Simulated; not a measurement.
# AlN: stress in a strained cell

Aim: deform AlN (x and y strained by +3 %, z held) and compute stress, forces and field gradients with LAPW, PAW and all-electron datasets made for the crystal.

Method: DFT PBE, scalar-relativistic.

### 1 The starting structure

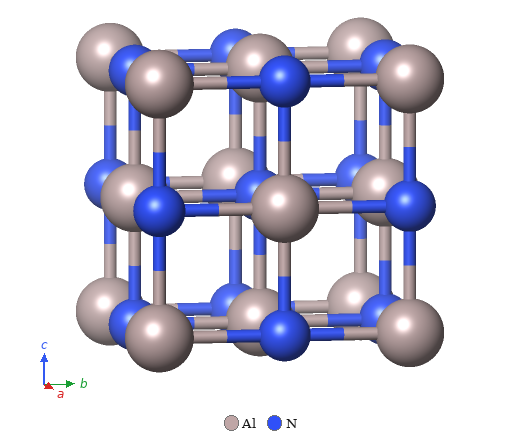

Start, viewed slightly off an axis; aluminium light grey, nitrogen blue. Atoms on the faces are drawn again on the opposite ones. The cell drawn here is the conventional one.

As a file:

```
Al N
1.0
     0.00000    1.97800    1.97800
     1.97800    0.00000    1.97800
     1.97800    1.97800    0.00000
Al N
1 1
Direct
  0.00000 0.00000 0.00000
  0.50000 0.50000 0.50000
```

Atoms are numbered in the order of the input: Al1, N2.

### 2 The deformed structure

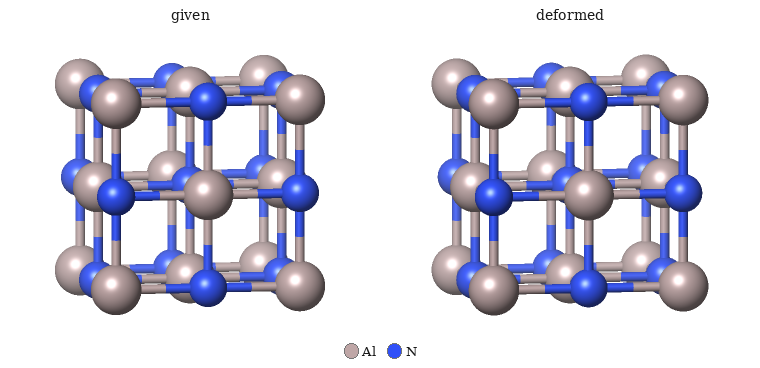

Given and deformed, at one scale.

Space group Fm-3m before, I4/mmm after.

### 3 Full-potential LAPW

File input.yaml:

```yaml
crystal:
  lattice:
    - [0.0, 2.03734, 1.978]
    - [2.03734, 0.0, 1.978]
    - [2.03734, 2.03734, 0.0]
  atoms:
    - { symbol: Al, position: [0.0, 0.0, 0.0] }
    - { symbol: "N", position: [0.5, 0.5, 0.5] }
kpoints:
  mp_grid: { grid: [10, 10, 10] }
scf:
  occupations: { method: fermi_dirac, width: 0.02 }
hamiltonian:
  xc: pbe
  pseudopotentials: { kind: all_electron, lapw: { basis_error: 0.001 } }
output:
  forces: true
  stress: true
  eigenvalues: true
```

Run with:

```
$ dft run input.yaml --threads 1 --pin off --max-ram 2048MiB --backend cpu --events-out ev --progress --plain --runs-dir out
```

Standard output (excerpt; [...] marks lines left out):

```text
LAPW: plane waves up to 9.481 Å⁻¹, error target 1.0e-3 eV per atom; small_component_spin mean_spin; N in spheres of 0.955 Å, 7 of its electrons in bands, Dirac shells []; Al in spheres of 1.023 Å, 11 of its electrons in bands, Dirac shells []
[...]
Pseudopotentials: kind: all_electron
Pseudopotential: Al, LAPW, valence charge 11, Koelling and Harmon's equation, gaussian nucleus
Pseudopotential: N, LAPW, valence charge 7, Koelling and Harmon's equation, gaussian nucleus
Functional definition: PBE
[...]
Crystal: 2 atoms, lattice volume = 16.420 Å³
Basis set: ecut = 342.46352027921597 eV, 257 PW (Γ), exchange–correlation at level 2
Bands: 13, of which v1, the nominal top of the filled ones, is band 9 counted from 1 (8 counted from 0)
Symmetry: 16 space group operations
Space group: I4/mmm (ITA 139), of the structure as read, at distance tolerance 2.5e-5 Å
k-points: 102 of 1000
[...]
SCF iter   1: F=—  HF=-8101.823957 eV  |F-HF|=—  |Δ(HF+E_count)|=         —  Δρ=1.43e-1  dr2=3.45e0  ethr=1.92e-2  ⟨swp⟩=2.0  Hψ=9335  notcnv=0
[...]
the basis was enlarged: its passes take 214.2 KiB over the memory plan, 1 of 1 planned eigensolver slots
[...]
SCF iter   7: F=-8100.051094 eV  HF=-8100.051094 eV  |F-HF|=1.76e-10  |Δ(HF+E_count)|=   2.74e-8  Δρ=2.01e-6  dr2=5.17e-10  ethr=3.32e-10  ⟨swp⟩=3.0  Hψ=3795  notcnv=0
[...]
SCF converged after 7 iterations
Free energy (F): -8100.051094 eV
[...]
E sigma→0 (E₀):  -8100.051094 eV
Fermi energy:    15.562344 eV
[...]
--- Forces (eV/Å), atoms counted from 1 ---
  atom   1  Al     0.00000000    -0.00000000    -0.00000000
  atom   2  N     -0.00000000    -0.00000000    -0.00000000
[...]
--- Stress (GPa, compression-positive) ---
        4.390878       0.000000      -0.000000
        0.000000       4.390878      -0.000000
       -0.000000      -0.000000      13.738073
  P = ⅓ Tr σ = 7.5066 GPa (75.066 kbar)
--- Band table (eV; the first three rows and the last of 102) ---
  k-point 0: bands = ["-361.1720", "-88.6770", "-50.1408", "-50.1408", "-50.1206", "-4.3466", "13.1115", "13.3326", "13.3326", "19.0220", "25.3195", "25.3195", "25.7128"]
[...]
```

It took 3 s on 1 thread of AMD EPYC 9R45 (Zen 5), shared host; peak memory 0.35 GiB.

This run gives: pressure 7.51 GPa; gap on the k mesh 4.45 eV.

### 4 PAW on the default files

Changes to input.yaml since step 3:

```diff
@@ -14,3 +14,3 @@
   xc: pbe
-  pseudopotentials: { kind: all_electron, lapw: { basis_error: 0.001 } }
+  pseudopotentials: { kind: paw }
 output:
@@ -19 +19,6 @@
   eigenvalues: true
+  efg: { contact_densities: true }
+  write_density: true
+  write_potential: true
+  elf: true
+  volumetric_format: npy
```

Run with:

```
$ dft run input.yaml --threads 1 --pin off --max-ram 2048MiB --backend cpu --events-out ev --progress --plain --runs-dir out
```

Standard output:

```text
Engine: dft
Pseudopotentials: kind: paw
Pseudopotential: Al, paw, valence charge 3, recommended cutoff 420 eV (normal)
Pseudopotential: N, paw, valence charge 5, recommended cutoff 420 eV (normal)
Functional definition: PBE
  parameter kappa = 0.804
  parameter beta = 0.06672455060314922
  exchange = pbe_x(kappa = kappa, mu = beta*pi^2/3)
  correlation = pbe_c(beta = beta)
Crystal: 2 atoms, lattice volume = 16.420 Å³
Basis set: ecut = 420 eV, 331 PW (Γ), exchange–correlation on 40×40×40 points (8 copies of the dense FFT grid, shifted against one another)
Bands: 8, of which v1, the nominal top of the filled ones, is band 4 counted from 1 (3 counted from 0)
Symmetry: 16 space group operations
Space group: I4/mmm (ITA 139), of the structure as read, at distance tolerance 2.5e-5 Å
k-points: 102 of 1000
Non-local potential: Al, projectors of the file, l = 0: 2, l = 1: 2, l = 2: 1
Non-local potential: N, projectors of the file, l = 0: 2, l = 1: 2, l = 2: 1
PAW form: soft (Blöchl's): semilocal exchange-correlation on the pseudo side does not see the compensation charge
PAW one-centre angular grid: Al, 110 points (default); XC on 64 Gauss nodes
PAW one-centre angular grid: N, 110 points (default); XC on 64 Gauss nodes
Initial density: superposition of atomic densities (neutral atoms: chi_scale 0, normalization atom), corrected by the library's trained network
Initial wavefunctions: pseudopotential atomic-orbital guess
Functional: x = pbe(κ = 0.804, μ = 0.2195149727645171), c = pbe(β = 0.06672455060314922)
SCF iter   1: F=—  HF=-923.897788 eV  |F-HF|=—  |Δ(HF+E_count)|=         —  Δρ=1.38e-3  dr2=1.02e-4  ethr=1.77e-3  ⟨swp⟩=4.7  Hψ=5646  notcnv=0
preconditioner: auto → none  [insulator: Δε(μ)=4.449 eV  Ē_g=16.899 eV  σ=0.020 eV  W_gap=1.00  n_scr=0 (ndim 8)  ℏωp=25.9 eV  f_vac=0.000  D(μ)=0.00/eV (n_scr^D=0)  ε∞_Penn≈3.4]
SCF iter   2: F=—  HF=-923.897860 eV  |F-HF|=—  |Δ(HF+E_count)|=   7.21e-5  Δρ=7.24e-4  dr2=2.22e-5  ethr=1.28e-6  ⟨swp⟩=2.0  Hψ=2232  notcnv=0
SCF iter   3: F=—  HF=-923.897919 eV  |F-HF|=—  |Δ(HF+E_count)|=   5.95e-5  Δρ=2.37e-4  dr2=6.14e-6  ethr=2.77e-7  ⟨swp⟩=2.6  Hψ=1210  notcnv=0
iter 4 did not close the SCF: its close was put off for the readings that it lacked (scf_convergence_deferred on its scf_iter line)
SCF iter   4: F=-923.897921 eV  HF=-923.897921 eV  |F-HF|=7.32e-9  |Δ(HF+E_count)|=   1.92e-6  Δρ=2.09e-5  dr2=3.60e-8  ethr=7.68e-8  ⟨swp⟩=2.4  Hψ=1177  notcnv=0
iter 5 did not close the SCF: its close was put off for the readings that it lacked (scf_convergence_deferred on its scf_iter line)
SCF iter   5: F=-923.897921 eV  HF=-923.897921 eV  |F-HF|=2.03e-9  |Δ(HF+E_count)|=   4.71e-9  Δρ=5.51e-6  dr2=1.47e-9  ethr=4.50e-10  ⟨swp⟩=2.5  Hψ=1186  notcnv=0
SCF iter   6: F=-923.897921 eV  HF=-923.897921 eV  |F-HF|=1.38e-11  |Δ(HF+E_count)|=   2.26e-9  Δρ=4.35e-7  dr2=1.18e-11  ethr=1.84e-11  ⟨swp⟩=3.9  Hψ=3591  notcnv=0
SCF 1 converged in 6 iterations: F = -923.897921 eV  dr2 = 1.18e-11
SCF converged after 6 iterations
Free energy (F): -923.897921 eV
Harris-Foulkes:  -923.897921 eV  (|F-HF|=1.38e-11)
Internal energy: -923.897921 eV  (E = F + TS)
E sigma→0 (E₀):  -923.897921 eV
Fermi energy:    13.623382 eV
--- Per-component energies (eV) ---
  E_band       = 39.390555
  E_kinetic    = 163.407472
  E_local      = -168.762931  (includes V_loc(G=0)·N_el)
  E_nonlocal   = 54.332135
  E_hartree    = 61.766585
  E_xc         = -103.318339
  E_vxc        = -110.077687  (∫ρ·V_xc dr)
  E_paw        = -594.903907  (= ΣΔE_a)
  E_vpaw       = -23.041726  (= ΣTr[D̂ρ^β])
  E_aug_tail   = 0.000097  (compensation charges beyond the density's cutoff)
  E_ewald      = -336.419033
  E_smearing   = -0.000000  (= −TS)
  E_closure    = -0.000000  (closes the sum)
  Σ components = -923.897921   (vs F -923.897921, Δ=0.00e0)
--- Forces (eV/Å), atoms counted from 1 ---
  atom   1  Al     0.00000000     0.00000000    -0.00000000
  atom   2  N      0.00000000    -0.00000000    -0.00000000
  max |Σ_I F_I| component: 1.73e-29 eV/Å
--- Stress (GPa, compression-positive) ---
        4.371107       0.000000      -0.000000
        0.000000       4.371107      -0.000000
       -0.000000      -0.000000      13.709532
  P = ⅓ Tr σ = 7.4839 GPa (74.839 kbar)
--- PAW observables at the nuclei: V_zz in 10²¹ V/m², potentials from the cell's mean, atoms counted from 1 ---
  atom   1  Al V_zz =    -1.089742   η = 0.0000   by run symmetry: allowed
            electrostatic potential = -1234.117170 V   contact ρ = 10078.925640 e/Å³
  atom   2  N  V_zz =    -0.313131   η = 0.0000   by run symmetry: allowed
            electrostatic potential = -520.487681 V   contact ρ = 1412.493567 e/Å³
--- Band table (eV; the first three rows and the last of 102) ---
  k-point 0: bands = ["-6.2774", "11.1687", "11.3896", "11.3896", "17.0612", "23.3280", "23.3280", "23.7217"]
  k-point 1: bands = ["-6.0712", "10.2846", "11.1465", "11.2489", "17.6850", "22.5680", "23.6193", "23.9063"]
  k-point 2: bands = ["-5.4716", "8.1450", "10.8724", "10.9097", "18.3123", "22.1093", "23.7098", "24.2439"]
  k-point 101: bands = ["-1.8585", "4.0001", "8.3621", "8.3621", "15.8432", "16.4084", "25.7092", "28.4755"]
```

It took 0.87 s on 1 thread of AMD EPYC 9R45 (Zen 5), shared host; peak memory 0.38 GiB.

This run gives: pressure 7.48 GPa; gap on the k mesh 4.45 eV; Vzz Al1 -1.09 (η = 0.00), N2 -0.31 (η = 0.00) (10²¹ V/m²).

The fields are shown in the conventional cell of this run's space group, carried over from its grid by interpolation.

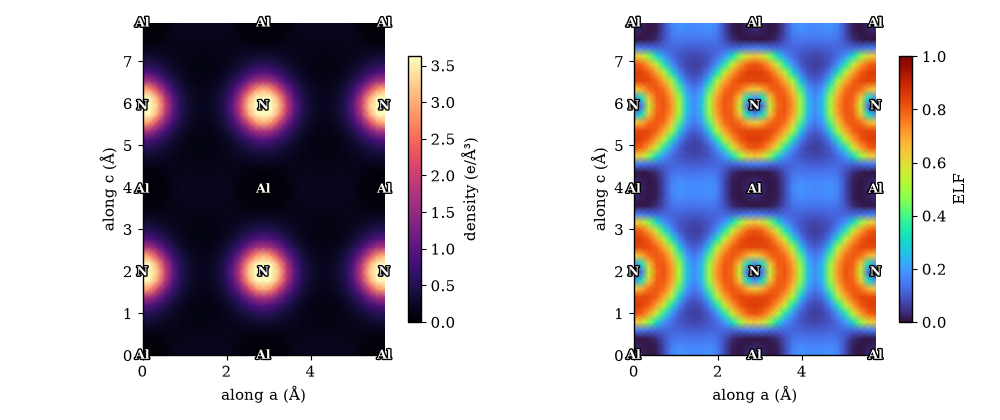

Density (left) and ELF (right) in a lattice plane of the grid's cell (edges 2.88 and 3.96 Å, at 0.000 of the third edge), which holds Al and N. Only atoms in the plane are labelled. Both are smooth fields of the valence electrons: close to the nuclei they are not physical.

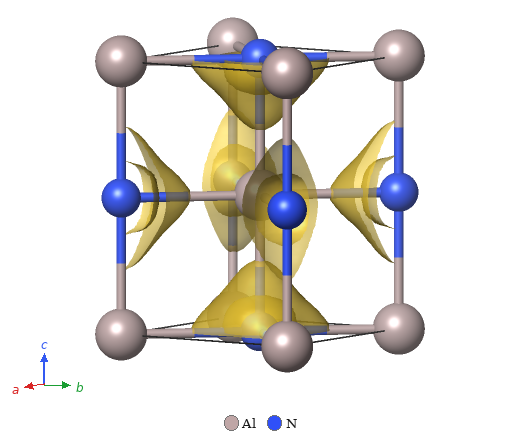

Surface of ELF = 0.79, drawn in one cell.

The highest ELF values outside the cores: 0.85 in the shell around N, 0.8 Å from N.

### 5 All-electron PAW on datasets made for the crystal

Changes to input.yaml since step 4:

```diff
@@ -14,3 +14,3 @@
   xc: pbe
-  pseudopotentials: { kind: paw }
+  pseudopotentials: { kind: all_electron, datasets: crystal }
 output:
@@ -20,5 +20 @@
   efg: { contact_densities: true }
-  write_density: true
-  write_potential: true
-  elf: true
-  volumetric_format: npy
```

Run with:

```
$ dft run input.yaml --threads 1 --pin off --max-ram 2048MiB --backend cpu --events-out ev --progress --plain --runs-dir out
```

Standard output (excerpt; [...] marks lines left out):

```text
[...]
Pseudopotentials: kind: all_electron
Pseudopotential: Al, paw, valence charge 11, recommended cutoff 380 eV (normal), Koelling and Harmon's equation, gaussian nucleus
Pseudopotential: N, paw, valence charge 5, recommended cutoff 380 eV (normal), Koelling and Harmon's equation, gaussian nucleus
Functional definition: PBE
[...]
Crystal: 2 atoms, lattice volume = 16.420 Å³
Basis set: ecut = 380 eV, 275 PW (Γ), exchange–correlation on 40×40×40 points (8 copies of the dense FFT grid, shifted against one another)
Bands: 8, of which v1, the nominal top of the filled ones, is band 4 counted from 1 (3 counted from 0)
Symmetry: 16 space group operations
Space group: I4/mmm (ITA 139), of the structure as read, at distance tolerance 2.5e-5 Å
k-points: 102 of 1000
[...]
--- Forces (eV/Å), atoms counted from 1 ---
  atom   1  Al     0.00000000     0.00000000    -0.00000000
  atom   2  N     -0.00000000    -0.00000000    -0.00000000
[...]
--- Stress (GPa, compression-positive) ---
        4.394175       0.000000      -0.000000
        0.000000       4.394175      -0.000000
       -0.000000      -0.000000      13.742600
  P = ⅓ Tr σ = 7.5103 GPa (75.103 kbar)
  It holds what live shells' own plane waves past their cutoff add
--- PAW observables at the nuclei: V_zz in 10²¹ V/m², potentials from the cell's mean, atoms counted from 1 ---
  atom   1  Al V_zz =    -1.125224   η = 0.0000   by run symmetry: allowed
            electrostatic potential = -1234.094450 V   contact ρ = 10084.990363 e/Å³
  atom   2  N  V_zz =    -0.319825   η = 0.0000   by run symmetry: allowed
            electrostatic potential = -520.523992 V   contact ρ = 1412.739531 e/Å³
--- Band table (eV; the first three rows and the last of 102) ---
  k-point 0: bands = ["-4.3466", "13.1116", "13.3328", "13.3328", "19.0221", "25.3195"]
[...]
```

Run time: 2.3 s. Hardware: 1 thread of AMD EPYC 9R45 (Zen 5), shared host; peak memory 0.47 GiB.

Read from it: pressure 7.51 GPa; gap on the k mesh 4.45 eV; Vzz Al1 -1.13 (η = 0.00), N2 -0.32 (η = 0.00) (10²¹ V/m²).

### 6 Side by side

Stress (GPa, compression positive):

| method | xx | yy | zz | yz | xz | xy |
| --- | --- | --- | --- | --- | --- | --- |
| LAPW | 4.39 | 4.39 | 13.74 | 0.00 | 0.00 | 0.00 |
| PAW | 4.37 | 4.37 | 13.71 | 0.00 | 0.00 | 0.00 |
| crystal datasets | 4.39 | 4.39 | 13.74 | 0.00 | 0.00 | 0.00 |

| method | pressure (GPa) | gap on the k mesh (eV) | Vzz Al1 (10²¹ V/m²) | Vzz N2 (10²¹ V/m²) | SCF cycles, by the record's count | time |
| --- | --- | --- | --- | --- | --- | --- |
| LAPW | 7.51 | 4.45 | – | – | 7 | 3 s |
| PAW | 7.48 | 4.45 | -1.09 | -0.31 | 6 | 0.87 s |
| crystal datasets | 7.51 | 4.45 | -1.13 | -0.32 | 7 | 2.3 s |

### 7 Outcome

| quantity | value |
| --- | --- |
| pressure | LAPW 7.51, PAW 7.48, crystal datasets 7.51 GPa |
| largest shear or deviatoric stress (LAPW) | 6.23 GPa |

In words: The largest part of the stress beyond the pressure is 6.23 GPa in size, in the zz component; the atoms are carried along and not relaxed. No run of the undeformed cell stands beside it, so pressure and stress hold what the given cell had before the change, as far as its symmetry allows. PAW: stress within 0.03 GPa of LAPW. Crystal datasets: stress within 0.01 GPa of LAPW.
